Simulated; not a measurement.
# Geometry relaxation of CdTe

The run: geometry relaxation of CdTe (F-43m, 2 atoms in the cell). Method and program: DFT PBEsol, scalar-relativistic, plane waves, PAW, no spin polarisation.

The structure derives from an entry of the Crystallography Open Database. It belongs to a series of runs on one base structure; here: relaxed at 2 GPa. Figures and captions count atoms from 1; the log counts them from 0 in places.

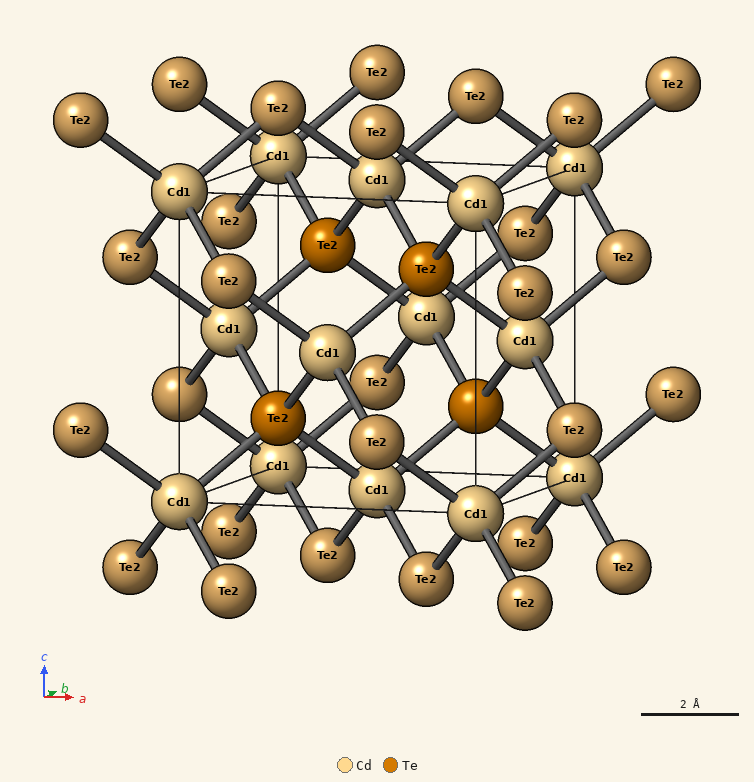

Figure 1. The starting structure (ball-and-stick view of the cell 4 times as large as that of the calculation, set on its symmetry axes, seen slightly off an axis; neighbours outside the cell are drawn fainter; atoms are numbered from 1 in the order of the input). An atom can appear more than once, as a periodic image.

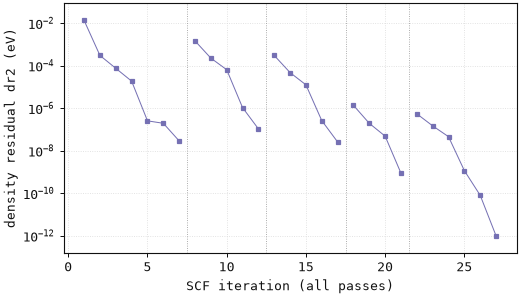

Figure 2. Convergence of the self-consistent field: density residual dr2 against the SCF iteration. The dotted lines part the SCF passes of the relaxation: geometry steps, rejected trials and re-solves on a re-selected basis. The 5 passes take 4 to 7 iterations each, 27 in all.

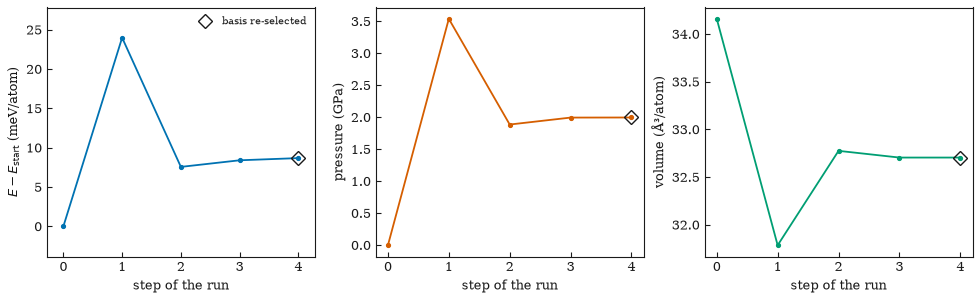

Figure 3. Progress of the relaxation, step by step (the first geometry is step 0 here and step 1 in the log).

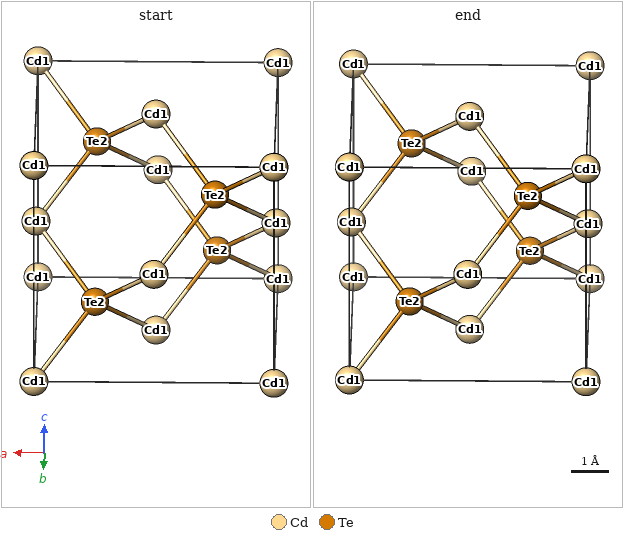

Figure 4. Before (left) and after (right) the relaxation, at one scale (ball-and-stick view of the cell 4 times as large as that of the calculation, set on its symmetry axes, seen at an oblique angle). The atoms keep their places relative to the cell (all moves are under 0.005 Å). The drawn cell changes as follows: a = b = c 6.489 → 6.396 Å (−1.4 %); the volume changes by −4.3 %. Among the contacts that change: Cd1–Te2 2.810 → 2.770 Å. The space group stays F-43m (No. 216). After 3 geometry steps the energy has risen by 8.4 meV per atom. With the target pressure of 2 GPa, the enthalpy E + pV changes by −9.8 meV per atom. All forces vanish by symmetry, so only the cell relaxes. Pressure: 0.00 GPa at the start and 2.00 GPa at the end. A last SCF at the same geometry on a re-selected plane-wave basis shifts the energy by +0.3 meV per atom. (Atoms are counted from 1 in the order of the input.)

These pictures come from the run below.

The input:
```yaml
crystal:
  lattice:
    - [0.0, 3.2446715256, 3.2446715256]
    - [3.2446715256, 0.0, 3.2446715256]
    - [3.2446715256, 3.2446715256, 0.0]
  atoms:
    - { symbol: Cd, position: [0.0, 0.0, 0.0] }
    - { symbol: Te, position: [0.75, 0.75, 0.75] }
basis:
  ecutwfc: 420
kpoints:
  mp_grid: { grid: [8, 8, 8] }
hamiltonian:
  xc: pbesol
scf:
  occupations: { method: fixed }
output:
  forces: true
  stress: true
  eigenvalues: true
relax:
  adjacent_minimum: "off"
  f_tol: 0.001
  max_steps: 60
  cell: { stress_tol: 0.02, p_target: 2.0 }
```

Command:
```bash
dft run input.yaml --threads 1 --pin off --max-ram 1228MiB --backend cpu --events-out ev --progress --plain --runs-dir out
```

What the program printed:
```
Engine: dft, aarch64-unknown-linux-gnu
Pseudopotentials: kind: paw
Pseudopotential: Cd, paw, valence charge 20, recommended cutoff 420 eV (normal), Cd.paw
Pseudopotential: Te, paw, valence charge 16, recommended cutoff 420 eV (normal), Te.paw
Functional definition: PBEsol
  exchange = pbesol_x
  correlation = pbesol_c
Crystal: 2 atoms, lattice volume = 68.319 Å³
Basis set: ecut = 420 eV, 1363 PW (Γ), exchange–correlation on 64×64×64 points (8 copies of the dense FFT grid, shifted against one another)
Bands: 22, of which v1, the nominal top of the filled ones, is band 18 counted from 1 (17 counted from 0)
Symmetry: 24 space group operations
Space group: F-43m (ITA 216), of the structure as read, at distance tolerance 4.1e-5 Å
k-points: 29 of 512 (time reversal used)
Non-local potential: Cd, projectors of the file, l = 0: 3, l = 1: 2, l = 2: 2, l = 3: 1
Non-local potential: Te, projectors of the file, l = 0: 2, l = 1: 2, l = 2: 2, l = 3: 2
PAW form: soft (Blöchl's): semilocal exchange-correlation on the pseudo side does not see the compensation charge
PAW frozen core: Cd, regenerated for the run's functional, and the local potential with it (the file was generated under x = pbe(κ = 0.804, μ = 0.2195149727645171), c = pbe(β = 0.06672455060314922))
PAW frozen core: Te, regenerated for the run's functional, and the local potential with it (the file was generated under x = pbe(κ = 0.804, μ = 0.2195149727645171), c = pbe(β = 0.06672455060314922))
PAW one-centre angular grid: Cd, 590 points (default); XC on 64 Gauss nodes
PAW one-centre angular grid: Te, 590 points (default); XC on 64 Gauss nodes
Initial density: superposition of atomic densities (neutral atoms: chi_scale 0, normalization atom), corrected by the library's trained network
Initial wavefunctions: pseudopotential atomic-orbital guess
Functional: x = pbesol(κ = 0.804, μ = 0.12345679012345678), c = pbesol(β = 0.046)
SCF iter   1: F=—  HF=-15086.347194 eV  |F-HF|=—  |Δ(HF+E_count)|=         —  Δρ=3.88e-3  dr2=1.36e-2  ethr=1.77e-3  ⟨swp⟩=4.9  Hψ=2471  notcnv=0  defer=52
preconditioner: auto → none  [insulator: Δε(μ)=0.619 eV  Ē_g=11.276 eV  n_scr=14 (ndim 8)  ℏωp=19.1 eV  f_vac=0.191  ε∞_Penn≈3.9]
SCF iter   2: F=—  HF=-15086.342861 eV  |F-HF|=—  |Δ(HF+E_count)|=   4.33e-3  Δρ=9.01e-4  dr2=3.06e-4  ethr=3.78e-5  ⟨swp⟩=3.0  Hψ=1260  notcnv=0  defer=53
SCF iter   3: F=—  HF=-15086.343082 eV  |F-HF|=—  |Δ(HF+E_count)|=   2.21e-4  Δρ=4.22e-4  dr2=7.59e-5  ethr=8.51e-7  ⟨swp⟩=2.2  Hψ=825  notcnv=0  defer=53
SCF iter   4: F=—  HF=-15086.343161 eV  |F-HF|=—  |Δ(HF+E_count)|=   7.90e-5  Δρ=1.51e-4  dr2=1.89e-5  ethr=2.11e-7  ⟨swp⟩=2.6  Hψ=1051  notcnv=0  defer=49
SCF iter   5: F=—  HF=-15086.343155 eV  |F-HF|=—  |Δ(HF+E_count)|=   6.22e-6  Δρ=2.75e-5  dr2=2.57e-7  ethr=5.26e-8  ⟨swp⟩=2.3  Hψ=963  notcnv=0  defer=50
SCF iter   6: F=—  HF=-15086.343155 eV  |F-HF|=—  |Δ(HF+E_count)|=   3.59e-7  Δρ=2.21e-5  dr2=1.97e-7  ethr=2.78e-10  ⟨swp⟩=8.3  Hψ=3478  notcnv=0
SCF iter   7: F=-15086.343155 eV  HF=-15086.343155 eV  |F-HF|=4.09e-8  |Δ(HF+E_count)|=   1.40e-7  Δρ=8.64e-6  dr2=2.92e-8  ethr=2.78e-10  ⟨swp⟩=2.9  Hψ=2390  notcnv=0
SCF 1 converged in 7 iterations: F = -15086.343155 eV  dr2 = 2.92e-8
  greatest PAW one-centre occupation: 1.000 electrons in one spin orbital (limit 2), on the Cd atom at site 0 (counted from 0), in its partial waves of l = 0
relax step   1: F+E_penalty+E_count = -15086.34315498 eV  Δ(F+E_penalty+E_count) = +0.000e0 eV  max|allowed force component| = 8.789e-17 eV/Å  Δτ_max = 0.0000 Å  P = -0.002 GPa  Ω = 68.319 Å³  (7 SCF iters, dr2 threshold 1.00e-7 eV, accepted)
Crystal: 2 atoms, lattice volume = 63.571 Å³
Basis set: ecut = 420 eV, 1243 PW (Γ), exchange–correlation on 64×64×64 points (8 copies of the dense FFT grid, shifted against one another)
Initial density: handed on by an earlier stage of this run
Initial wavefunctions: those handed on with the density
iter 1 solved again at ethr=3.23e-6 eV; its pass at ethr=3.10e-3 eV (dr2=1.16e-3 eV) is discarded
SCF iter   1: F=—  HF=-15086.295343 eV  |F-HF|=—  |Δ(HF+E_count)|=         —  Δρ=1.65e-3  dr2=1.48e-3  ethr=3.23e-6  ⟨swp⟩=2.4  Hψ=3634  notcnv=0  defer=53
preconditioner: auto → none  [insulator: Δε(μ)=0.855 eV  Ē_g=11.611 eV  n_scr=14 (ndim 8)  ℏωp=19.8 eV  f_vac=0.156  ε∞_Penn≈3.9]
SCF iter   2: F=—  HF=-15086.295163 eV  |F-HF|=—  |Δ(HF+E_count)|=   1.80e-4  Δρ=5.67e-4  dr2=2.29e-4  ethr=3.23e-6  ⟨swp⟩=2.0  Hψ=930  notcnv=0  defer=53
SCF iter   3: F=—  HF=-15086.295186 eV  |F-HF|=—  |Δ(HF+E_count)|=   2.33e-5  Δρ=3.49e-4  dr2=6.54e-5  ethr=6.36e-7  ⟨swp⟩=2.0  Hψ=962  notcnv=0  defer=52
SCF iter   4: F=—  HF=-15086.295179 eV  |F-HF|=—  |Δ(HF+E_count)|=   7.60e-6  Δρ=4.91e-5  dr2=1.08e-6  ethr=1.82e-7  ⟨swp⟩=2.0  Hψ=1131  notcnv=0  defer=22
SCF iter   5: F=-15086.295179 eV  HF=-15086.295179 eV  |F-HF|=1.09e-7  |Δ(HF+E_count)|=   4.59e-7  Δρ=1.52e-5  dr2=1.08e-7  ethr=5.56e-10  ⟨swp⟩=7.9  Hψ=3248  notcnv=0
SCF 2 converged in 5 iterations: F = -15086.295179 eV  dr2 = 1.08e-7
relax step   2: F+E_penalty+E_count = -15086.29517929 eV  Δ(F+E_penalty+E_count) = +4.798e-2 eV  max|allowed force component| = 8.095e-18 eV/Å  Δτ_max = 0.0000 Å  P = +3.539 GPa  Ω = 63.571 Å³  energy of the carried Pulay correction = +8.811e-4 eV  (5 SCF iters, dr2 threshold 2.00e-7 eV, accepted)
Crystal: 2 atoms, lattice volume = 65.551 Å³
iter 1 solved again at ethr=6.92e-7 eV; its pass at ethr=3.10e-3 eV (dr2=2.49e-4 eV) is discarded
SCF iter   1: F=—  HF=-15086.328054 eV  |F-HF|=—  |Δ(HF+E_count)|=         —  Δρ=7.34e-4  dr2=3.06e-4  ethr=6.92e-7  ⟨swp⟩=2.2  Hψ=3406  notcnv=0  defer=53
preconditioner: auto → none  [insulator: Δε(μ)=0.774 eV  Ē_g=11.488 eV  n_scr=14 (ndim 8)  ℏωp=19.5 eV  f_vac=0.173  ε∞_Penn≈3.9]
SCF iter   2: F=—  HF=-15086.328032 eV  |F-HF|=—  |Δ(HF+E_count)|=   2.17e-5  Δρ=2.52e-4  dr2=4.78e-5  ethr=6.92e-7  ⟨swp⟩=2.0  Hψ=796  notcnv=0  defer=23
SCF iter   3: F=—  HF=-15086.328029 eV  |F-HF|=—  |Δ(HF+E_count)|=   3.25e-6  Δρ=1.46e-4  dr2=1.27e-5  ethr=1.33e-7  ⟨swp⟩=2.0  Hψ=899  notcnv=0
SCF iter   4: F=—  HF=-15086.328027 eV  |F-HF|=—  |Δ(HF+E_count)|=   2.29e-6  Δρ=2.36e-5  dr2=2.64e-7  ethr=3.54e-8  ⟨swp⟩=2.0  Hψ=1131  notcnv=0
SCF iter   5: F=-15086.328027 eV  HF=-15086.328027 eV  |F-HF|=2.91e-8  |Δ(HF+E_count)|=   1.06e-7  Δρ=7.22e-6  dr2=2.61e-8  ethr=5.56e-10  ⟨swp⟩=7.4  Hψ=3079  notcnv=0
SCF 3 converged in 5 iterations: F = -15086.328027 eV  dr2 = 2.61e-8
relax step   3: F+E_penalty+E_count = -15086.32802681 eV  Δ(F+E_penalty+E_count) = -3.285e-2 eV  max|allowed force component| = 1.619e-17 eV/Å  Δτ_max = 0.0000 Å  P = +1.886 GPa  Ω = 65.551 Å³  energy of the carried Pulay correction = +5.055e-4 eV  (5 SCF iters, dr2 threshold 2.00e-7 eV, accepted)
Crystal: 2 atoms, lattice volume = 65.410 Å³
iter 1 solved again at ethr=1.19e-8 eV; its pass at ethr=3.10e-3 eV (dr2=4.27e-6 eV) is discarded
SCF iter   1: F=—  HF=-15086.326350 eV  |F-HF|=—  |Δ(HF+E_count)|=         —  Δρ=4.99e-5  dr2=1.38e-6  ethr=1.19e-8  ⟨swp⟩=3.0  Hψ=3135  notcnv=0  defer=1
preconditioner: auto → none  [insulator: Δε(μ)=0.777 eV  Ē_g=11.492 eV  n_scr=14 (ndim 8)  ℏωp=19.5 eV  f_vac=0.171  ε∞_Penn≈3.9]
SCF iter   2: F=—  HF=-15086.326349 eV  |F-HF|=—  |Δ(HF+E_count)|=   6.86e-7  Δρ=1.63e-5  dr2=1.96e-7  ethr=3.82e-9  ⟨swp⟩=2.2  Hψ=875  notcnv=0  defer=1
SCF iter   3: F=—  HF=-15086.326349 eV  |F-HF|=—  |Δ(HF+E_count)|=   1.55e-8  Δρ=9.53e-6  dr2=4.89e-8  ethr=9.06e-11  ⟨swp⟩=8.0  Hψ=3363  notcnv=0
SCF iter   4: F=-15086.326349 eV  HF=-15086.326349 eV  |F-HF|=3.24e-10  |Δ(HF+E_count)|=   1.24e-8  Δρ=1.30e-6  dr2=8.82e-10  ethr=9.06e-11  ⟨swp⟩=5.0  Hψ=2166  notcnv=0
SCF 4 converged in 4 iterations: F = -15086.326349 eV  dr2 = 8.82e-10
relax step   4: F+E_penalty+E_count = -15086.32634879 eV  Δ(F+E_penalty+E_count) = +1.678e-3 eV  max|allowed force component| = 2.862e-17 eV/Å  Δτ_max = 0.0000 Å  P = +1.994 GPa  Ω = 65.410 Å³  energy of the carried Pulay correction = +5.318e-4 eV  (4 SCF iters, dr2 threshold 3.26e-8 eV, accepted)
Initial wavefunctions: pseudopotential atomic-orbital guess (no wavefunctions were taken with the density)
iter 1 solved again at ethr=1.09e-7 eV; its pass at ethr=3.10e-3 eV (dr2=3.91e-5 eV) is discarded
SCF iter   1: F=—  HF=-15086.325793 eV  |F-HF|=—  |Δ(HF+E_count)|=         —  Δρ=7.08e-5  dr2=5.50e-7  ethr=1.09e-7  ⟨swp⟩=3.9  Hψ=4167  notcnv=0  defer=52
preconditioner: auto → none  [insulator: Δε(μ)=0.777 eV  Ē_g=11.492 eV  n_scr=14 (ndim 8)  ℏωp=19.5 eV  f_vac=0.170  ε∞_Penn≈3.9]
SCF iter   2: F=—  HF=-15086.325791 eV  |F-HF|=—  |Δ(HF+E_count)|=   2.93e-6  Δρ=3.12e-5  dr2=1.49e-7  ethr=1.53e-9  ⟨swp⟩=2.0  Hψ=1141  notcnv=0  defer=42
SCF iter   3: F=—  HF=-15086.325791 eV  |F-HF|=—  |Δ(HF+E_count)|=   8.46e-8  Δρ=1.20e-5  dr2=4.62e-8  ethr=4.15e-10  ⟨swp⟩=2.0  Hψ=870  notcnv=0  defer=42
SCF iter   4: F=—  HF=-15086.325791 eV  |F-HF|=—  |Δ(HF+E_count)|=   8.60e-9  Δρ=2.13e-6  dr2=1.17e-9  ethr=1.28e-10  ⟨swp⟩=2.4  Hψ=1148  notcnv=0  defer=42
SCF iter   5: F=—  HF=-15086.325791 eV  |F-HF|=—  |Δ(HF+E_count)|=  5.77e-10  Δρ=6.65e-7  dr2=8.05e-11  ethr=3.25e-12  ⟨swp⟩=2.0  Hψ=831  notcnv=0  defer=42
SCF iter   6: F=-15086.325791 eV  HF=-15086.325791 eV  |F-HF|=1.82e-12  |Δ(HF+E_count)|=  9.28e-11  Δρ=7.33e-8  dr2=1.01e-12  ethr=1.00e-12  ⟨swp⟩=8.7  Hψ=3859  notcnv=0
SCF 5 converged in 6 iterations: F = -15086.325791 eV  dr2 = 1.01e-12
relax step   5: F+E_penalty+E_count = -15086.32579060 eV  Δ(F+E_penalty+E_count) = +5.582e-4 eV  max|allowed force component| = 1.561e-17 eV/Å  Δτ_max = 0.0000 Å  P = +1.996 GPa  Ω = 65.410 Å³  stress off target by 4.32e-3 GPa  SCF on the basis re-selected at this cell (its energy is not comparable with the rows above)  (6 SCF iters)
basis re-selected at this cell: Δ(F+E_penalty+E_count) = +5.582e-4 eV, ΔP = +0.001 GPa vs the last step (what re-selecting the basis moved, of the pressure what is left beyond the Pulay correction that the steps carried, after the strain that the cell walked since its last selection, with what the two solves' SCF thresholds leave and, on support functions, any second-order correction that the steps lacked; it is no measure of the basis error at this ecutwfc). This SCF's stress stands 4.32e-3 GPa from its target on what of the cell is left free (relax.cell.stress_tol is 2.00e-2 GPa) and its largest allowed force component is 1.56e-17 eV/Å (relax.f_tol is 1.00e-3 eV/Å): within both
SCF converged after 6 iterations
Free energy (F): -15086.325791 eV
Harris-Foulkes:  -15086.325791 eV  (|F-HF|=1.82e-12)
Internal energy: -15086.325791 eV  (E = F + TS)
E sigma→0 (E₀):  -15086.325791 eV
Fermi energy:    7.895103 eV
--- Per-component energies (eV) ---
  E_band       = -777.025436
  E_kinetic    = 686.668058
  E_local      = -5335.575951  (includes V_loc(G=0)·N_el)
  E_nonlocal   = -271.245739
  E_hartree    = 2694.514816
  E_xc         = -299.166492
  E_vxc        = -325.697248  (∫ρ·V_xc dr)
  E_paw        = -8598.769648  (= ΣΔE_a)
  E_vpaw       = -920.203994  (= ΣTr[D̂ρ^β])
  E_aug_tail   = -0.000190  (compensation charges beyond the density's cutoff)
  E_ewald      = -3963.467420
  E_core_change = 0.716775  (= ΣΔE_core)
  E_smearing   = -0.000000  (= −TS)
  E_closure    = 0.000000  (closes the sum)
  Σ components = -15086.325791   (vs F -15086.325791, Δ=0.00e0)
--- Forces (eV/Å), atoms counted from 1 ---
  atom   1  Cd    -0.00000000     0.00000000     0.00000000
  atom   2  Te     0.00000000    -0.00000000    -0.00000000
  max |Σ_I F_I| component: 1.97e-17 eV/Å
--- Stress (GPa, compression-positive) ---
        1.995683       0.000000      -0.000000
       -0.000000       1.995683       0.000000
       -0.000000       0.000000       1.995683
  P = ⅓ Tr σ = 1.9957 GPa (19.957 kbar)
--- Band table (eV; the first three rows and the last of 29) ---
  k-point 0: bands = ["-94.1942", "-55.2874", "-55.2874", "-55.2874", "-28.1807", "-28.1807", "-28.1807", "-28.1707", "-28.1707", "-3.5563", "-0.4989", "-0.4989", "-0.4989", "-0.2027", "-0.2027", "7.8951", "7.8951", "7.8951", "8.6720", "12.4334", "12.4334", "12.4334"]
  k-point 1: bands = ["-94.1942", "-55.2875", "-55.2875", "-55.2875", "-28.1807", "-28.1806", "-28.1806", "-28.1707", "-28.1707", "-3.4914", "-0.4863", "-0.4863", "-0.4527", "-0.2039", "-0.2039", "6.6135", "7.7441", "7.7441", "9.5663", "12.4139", "12.6588", "12.6588"]
  k-point 2: bands = ["-94.1942", "-55.2875", "-55.2875", "-55.2875", "-28.1808", "-28.1805", "-28.1805", "-28.1706", "-28.1706", "-3.3332", "-0.4583", "-0.4583", "-0.2922", "-0.2036", "-0.2036", "5.0296", "7.4272", "7.4272", "9.8688", "13.0105", "13.0105", "13.2390"]
  k-point 28: bands = ["-94.1942", "-55.2875", "-55.2875", "-55.2875", "-28.1807", "-28.1806", "-28.1799", "-28.1707", "-28.1703", "-2.9770", "-0.3572", "-0.3566", "-0.2365", "-0.2049", "0.4205", "3.4832", "5.3867", "5.4968", "12.2543", "12.4750", "13.4277", "14.0907"]
--- Relaxed structure (4 steps of the walk, 4 accepted, 1 SCFs on fresh bases) ---
  F+E_penalty+E_count = -15086.32579060 eV   max|allowed force component| = 1.561e-17 eV/Å   (the final SCF, on the basis selected at the relaxed cell)
  cell:  # Å, volume = 65.4099 Å³
    - [-8.138679929924066e-33, 3.197946986273639, 3.197946986273639]
    - [3.197946986273639, 1.5700713054149716e-32, 3.197946986273639]
    - [3.197946986273639, 3.197946986273639, 1.0197708724574254e-32]
  atoms:
    - { symbol: Cd, position: [-3.23988654326719e-34, 2.3272772803163546e-33, -9.027164796126137e-34] }
    - { symbol: Te, position: [0.75, 0.75, 0.75] }
```

Trajectory as extended XYZ (Å, eV, eV/Å), 5 frames, from step=1 to step=5:
```
2
Lattice="0.0000 3.2447 3.2447 3.2447 0.0000 3.2447 3.2447 3.2447 0.0000" Properties=species:S:1:pos:R:3:forces:R:3 step=1 energy=-15086.34316 pressure_GPa=-0.00
Cd    0.0000    0.0000    0.0000    0.0000   0.0000   0.0000
Te    4.8670    4.8670    4.8670    0.0000   0.0000   0.0000
2
Lattice="0.0000 3.1677 3.1677 3.1677 0.0000 3.1677 3.1677 3.1677 0.0000" Properties=species:S:1:pos:R:3:forces:R:3 step=2 energy=-15086.29518 pressure_GPa=3.54
Cd    0.0000    0.0000    0.0000    0.0000   0.0000   0.0000
Te    4.7515    4.7515    4.7515    0.0000   0.0000   0.0000
2
Lattice="0.0000 3.2002 3.2002 3.2002 0.0000 3.2002 3.2002 3.2002 0.0000" Properties=species:S:1:pos:R:3:forces:R:3 step=3 energy=-15086.32803 pressure_GPa=1.89
Cd    0.0000    0.0000    0.0000    0.0000   0.0000   0.0000
Te    4.8004    4.8004    4.8004    0.0000   0.0000   0.0000
2
Lattice="0.0000 3.1979 3.1979 3.1979 0.0000 3.1979 3.1979 3.1979 0.0000" Properties=species:S:1:pos:R:3:forces:R:3 step=4 energy=-15086.32635 pressure_GPa=1.99
Cd    0.0000    0.0000    0.0000    0.0000   0.0000   0.0000
Te    4.7969    4.7969    4.7969    0.0000   0.0000   0.0000
2
Lattice="0.0000 3.1979 3.1979 3.1979 0.0000 3.1979 3.1979 3.1979 0.0000" Properties=species:S:1:pos:R:3:forces:R:3 step=5 energy=-15086.32579 pressure_GPa=2.00
Cd    0.0000    0.0000    0.0000    0.0000   0.0000   0.0000
Te    4.7969    4.7969    4.7969    0.0000   0.0000   0.0000
```

Results in brief:

- outcome: converged
- space group (tolerance 0.01 Å): F-43m (216)
- electrons treated: 36
- free energy: −15086.3258 eV
- Fermi energy: 7.895 eV
- gap on the k-point mesh: 0.78 eV
- pressure: 2.00 GPa
- final volume: 65.41 Å³
- largest force (length of the vector) at the end: under 0.001 eV/Å
- final cell: a = 4.523 Å, b = 4.523 Å, c = 4.523 Å, α = 60.00°, β = 60.00°, γ = 60.00°
- hardware: 1 thread of Arm Neoverse N1, 54 GiB of memory available, shared host
- wall time: 43 s
- peak memory: 0.36 GiB
